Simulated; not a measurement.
# Run report: GaP, single-point calculation

The run: single-point calculation of GaP (F-43m, 2 atoms in the cell). Method and program: DFT, r2SCAN, plane waves, PAW, no spin polarisation.

The structure derives from a Materials Project entry. Figures and captions count atoms from 1; the log counts them from 0 in places.

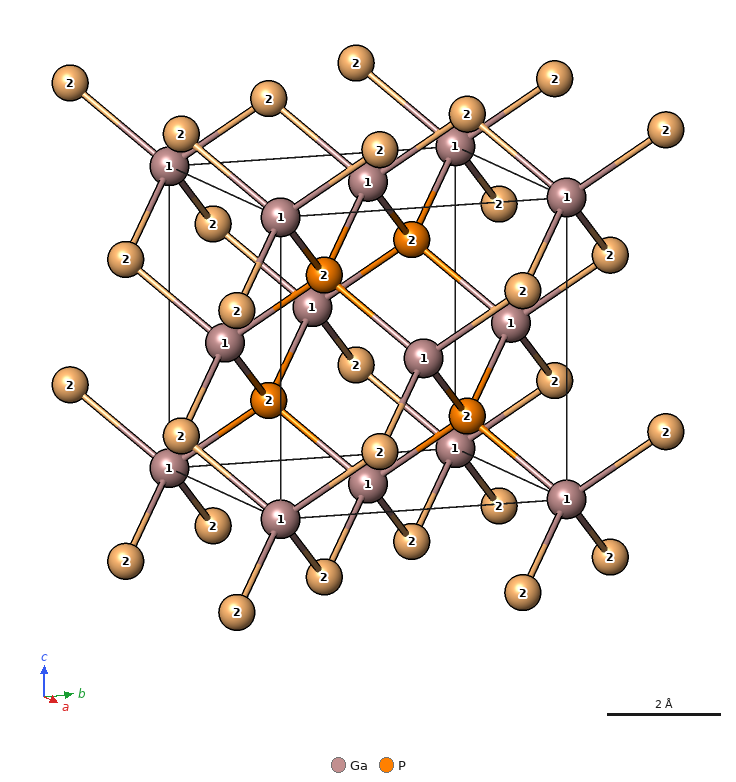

Figure 1. The structure as given in the input (ball-and-stick view of the cell 4 times as large as that of the calculation, set on its symmetry axes, seen slightly off an axis; neighbours outside the cell are drawn fainter; atoms are numbered from 1 in the order of the input). Near neighbours in the crystal (not all of them lie inside the picture): Ga has 4 P at 2.36 Å; P has 4 Ga at 2.36 Å.

### Input file
```yaml
crystal:
  lattice:
    - [0.0, 2.72581249, 2.72581249]
    - [2.72581249, 0.0, 2.72581249]
    - [2.72581249, 2.72581249, 0.0]
  atoms:
    - { symbol: Ga, position: [0.0, 0.0, 0.0] }
    - { symbol: P, position: [0.75, 0.75, 0.75] }
basis:
  ecutwfc: 500
kpoints:
  mp_grid: { grid: [8, 8, 8] }
hamiltonian:
  xc: r2scan
scf:
  occupations: { method: gaussian, width: 0.02 }
  n_extra_bands: 4
output:
  forces: true
  eigenvalues: true
  stress: true
```

Machine: 8 threads of Arm Neoverse V1, 24 GiB of memory available, shared host.

Run as:
```bash
dft run input.yaml --threads 8 --pin off --max-ram 20480MiB --backend cpu --events-out ev --progress --plain --runs-dir out
```

### The program's output
```
scf.n_extra_bands = 4 over 9 filled bands (N_el = 18.0): the run solves 13 bands
Engine: dft, aarch64-unknown-linux-gnu
Pseudopotentials: kind: paw
Pseudopotential: Ga, paw, valence charge 13, recommended cutoff 500 eV (meta_gga), Ga.paw
Pseudopotential: P, paw, valence charge 5, recommended cutoff 500 eV (meta_gga), P.paw
Functional definition: r2SCAN
  parameter k0 = 0.174
  parameter k1 = 0.065
  parameter a1 = 4.9479
  exchange = r2scan_x(k0 = k0, k1 = k1, a1 = a1)
  correlation = r2scan_c
Crystal: 2 atoms, lattice volume = 40.506 Å³
Basis set: ecut = 500 eV, 965 PW (Γ), exchange–correlation on 120×120×120 points (64 copies of the dense FFT grid, shifted against one another)
Bands: 13, of which v1, the nominal top of the filled ones, is band 9 counted from 1 (8 counted from 0)
Symmetry: 24 space group operations
Space group: F-43m (ITA 216), of the structure as read, at distance tolerance 3.4e-5 Å
k-points: 29 of 512 (time reversal used)
Non-local potential: Ga, projectors of the file, l = 0: 2, l = 1: 2, l = 2: 3, l = 3: 1
Non-local potential: P, projectors of the file, l = 0: 2, l = 1: 2, l = 2: 2
PAW form: soft (Blöchl's): semilocal exchange-correlation on the pseudo side does not see the compensation charge
PAW frozen core: Ga, regenerated for the run's functional (the file was generated under x = pbe(κ = 0.804, μ = 0.2195149727645171), c = pbe(β = 0.06672455060314922))
PAW frozen core: P, regenerated for the run's functional (the file was generated under x = pbe(κ = 0.804, μ = 0.2195149727645171), c = pbe(β = 0.06672455060314922))
PAW one-centre angular grid: Ga, 590 points (default); XC on 160 Gauss nodes
PAW one-centre angular grid: P, 302 points (default); XC on 160 Gauss nodes
Initial density: superposition of atomic densities (neutral atoms: chi_scale 0, normalization atom), corrected by the library's trained network
Initial wavefunctions: pseudopotential atomic-orbital guess
Functional: x = r2scan, c = r2scan; τ floored in thin density (d = 2e-4 eV/Å³)
SCF iter   1: F=—  HF=-4550.473719 eV  |F-HF|=—  |Δ(HF+E_count)|=         —  Δρ=8.76e-3  dr2=1.84e-2  dr2_τ=7.34e-3  ethr=1.77e-3  ⟨swp⟩=6.2  Hψ=2547  notcnv=0
preconditioner: auto → none  [insulator: Δε(μ)=1.829 eV  Ē_g=16.399 eV  σ=0.020 eV  W_gap=1.00  n_scr=14 (ndim 8)  ℏωp=24.8 eV  f_vac=0.013  D(μ)=0.00/eV (n_scr^D=0)  ε∞_Penn≈3.3]
SCF iter   2: F=—  HF=-4550.484164 eV  |F-HF|=—  |Δ(HF+E_count)|=   1.04e-2  Δρ=2.32e-3  dr2=3.09e-3  dr2_τ=9.71e-5  ethr=1.02e-4  ⟨swp⟩=3.0  Hψ=1080  notcnv=0
SCF iter   3: F=—  HF=-4550.482632 eV  |F-HF|=—  |Δ(HF+E_count)|=   1.53e-3  Δρ=1.72e-3  dr2=5.13e-4  dr2_τ=7.43e-6  ethr=1.72e-5  ⟨swp⟩=2.1  Hψ=757  notcnv=0
SCF iter   4: F=—  HF=-4550.482861 eV  |F-HF|=—  |Δ(HF+E_count)|=   2.29e-4  Δρ=2.42e-4  dr2=4.12e-5  dr2_τ=4.92e-7  ethr=2.85e-6  ⟨swp⟩=2.9  Hψ=685  notcnv=0
SCF iter   5: F=—  HF=-4550.482851 eV  |F-HF|=—  |Δ(HF+E_count)|=   1.00e-5  Δρ=8.37e-5  dr2=2.44e-6  dr2_τ=2.91e-8  ethr=2.29e-7  ⟨swp⟩=2.0  Hψ=468  notcnv=0
SCF iter   6: F=-4550.482850 eV  HF=-4550.482850 eV  |F-HF|=5.99e-8  |Δ(HF+E_count)|=   6.14e-7  Δρ=9.74e-6  dr2=3.82e-8  dr2_τ=3.48e-9  ethr=5.56e-10  ⟨swp⟩=5.0  Hψ=2250  notcnv=0
SCF 1 converged in 6 iterations: F = -4550.482850 eV  dr2 = 3.82e-8
  greatest PAW one-centre occupation: 0.993 electrons in one spin orbital (limit 2), on the Ga atom at site 0 (counted from 0), in its partial waves of l = 2
```

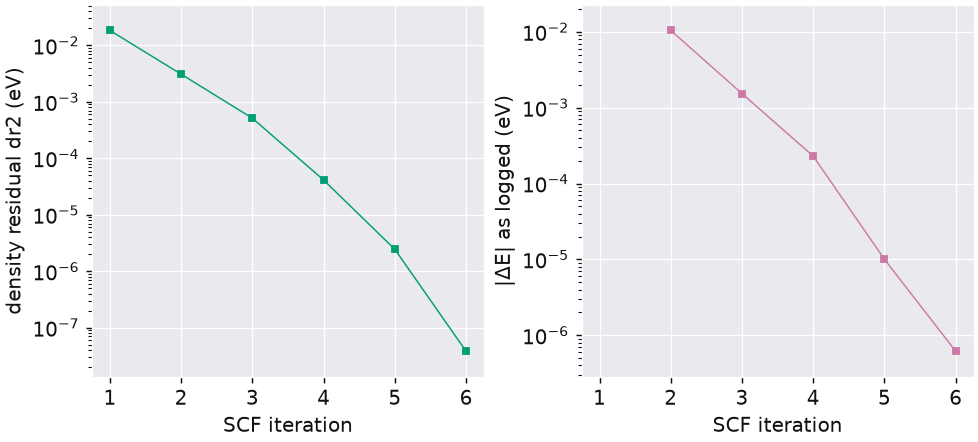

Figure 2. Convergence of the self-consistent field: density residual dr2 and size of the energy change against the SCF iteration. The residual falls at every step.

```
SCF converged after 6 iterations
Free energy (F): -4550.482850 eV
Harris-Foulkes:  -4550.482850 eV  (|F-HF|=5.99e-8)
Internal energy: -4550.482850 eV  (E = F + TS)
E sigma→0 (E₀):  -4550.482850 eV
Fermi energy:    7.839577 eV
--- Per-component energies (eV) ---
  E_band       = -67.735730
  E_kinetic    = 185.461912
  E_local      = -2203.105745  (includes V_loc(G=0)·N_el)
  E_nonlocal   = 460.450529
  E_hartree    = 1020.638314
  E_xc         = -120.979851
  E_vxc        = -124.820176  (∫ρ·V_xc dr)
  E_paw        = -2579.829985  (= ΣΔE_a)
  E_vpaw       = -433.019402  (= ΣTr[D̂ρ^β])
  E_aug_tail   = -0.000042  (compensation charges beyond the density's cutoff)
  E_vtau       = 6.015038  (kinetic-family band-sum trace: ∫τ·v_τ [+ j·A + Jᵃ·Aᵃ] dr)
  E_ewald      = -1312.374071
  E_core_change = -0.743912  (= ΣΔE_core)
  E_smearing   = -0.000000  (= −TS)
  E_closure    = -0.000000  (closes the sum)
  Σ components = -4550.482850   (vs F -4550.482850, Δ=0.00e0)
--- Forces (eV/Å), atoms counted from 1 ---
  atom   1  Ga    -0.00000000     0.00000000     0.00000000
  atom   2  P      0.00000000    -0.00000000     0.00000000
  max |Σ_I F_I| component: 1.30e-16 eV/Å
--- Stress (GPa, compression-positive) ---
       -0.011444      -0.000000      -0.000000
        0.000000      -0.011444       0.000000
       -0.000000       0.000000      -0.011444
  P = ⅓ Tr σ = -0.0114 GPa (-0.114 kbar)
--- Band table (eV; the first three rows and the last of 29) ---
  k-point 0: bands = ["-8.0954", "-8.0954", "-8.0954", "-7.9831", "-7.9831", "-6.1290", "6.8920", "6.8920", "6.8920", "9.2518", "11.0651", "11.0651", "11.0651"]
  k-point 1: bands = ["-8.1118", "-8.0904", "-8.0904", "-7.9831", "-7.9831", "-5.9156", "5.2680", "6.6532", "6.6532", "9.7818", "11.4311", "11.4311", "11.7492"]
  k-point 2: bands = ["-8.1467", "-8.0795", "-8.0795", "-7.9818", "-7.9818", "-5.3136", "2.9263", "6.2006", "6.2006", "9.4347", "11.9607", "11.9607", "13.7782"]
  k-point 28: bands = ["-8.2079", "-8.0524", "-8.0305", "-7.9995", "-7.9737", "-2.9405", "0.1558", "3.1825", "3.3523", "11.9247", "12.1844", "13.4334", "13.4739"]
```

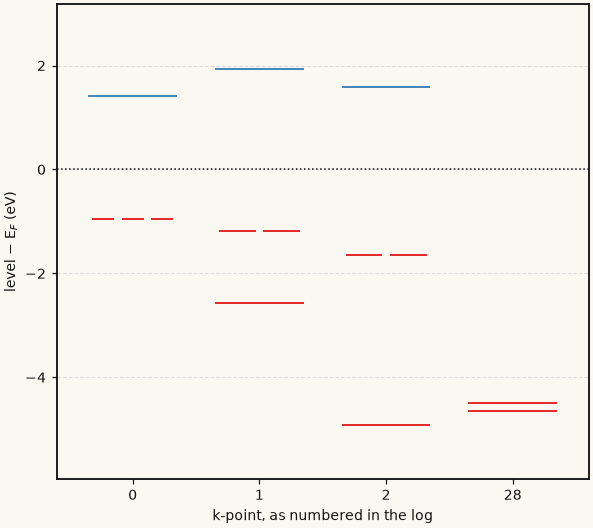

Figure 3. Kohn–Sham levels near the Fermi level (dotted) at the few k-points that the log prints; levels within 0.02 eV of each other stand side by side. Among these points the highest filled and lowest empty levels are 2.36 eV apart; the gap on the full mesh, 1.90 eV, has an edge at a point that isn't printed.

### Summary

```json
{"quantity": "outcome", "value": "converged"}
{"quantity": "space group (tolerance 0.01 Å)", "value": "F-43m (216)"}
{"quantity": "electrons treated", "value": "18"}
{"quantity": "free energy", "value": "−4550.4829 eV"}
{"quantity": "Fermi energy", "value": "7.840 eV"}
{"quantity": "gap on the k-point mesh", "value": "1.90 eV"}
{"quantity": "pressure", "value": "−0.01 GPa"}
{"quantity": "largest force (length of the vector)", "value": "under 0.001 eV/Å"}
{"quantity": "wall time", "value": "0.81 s (CPU time 4.6 s)"}
{"quantity": "peak memory", "value": "0.46 GiB"}
```

Settings chosen away from the usual ones: scf.n_extra_bands set to 4.
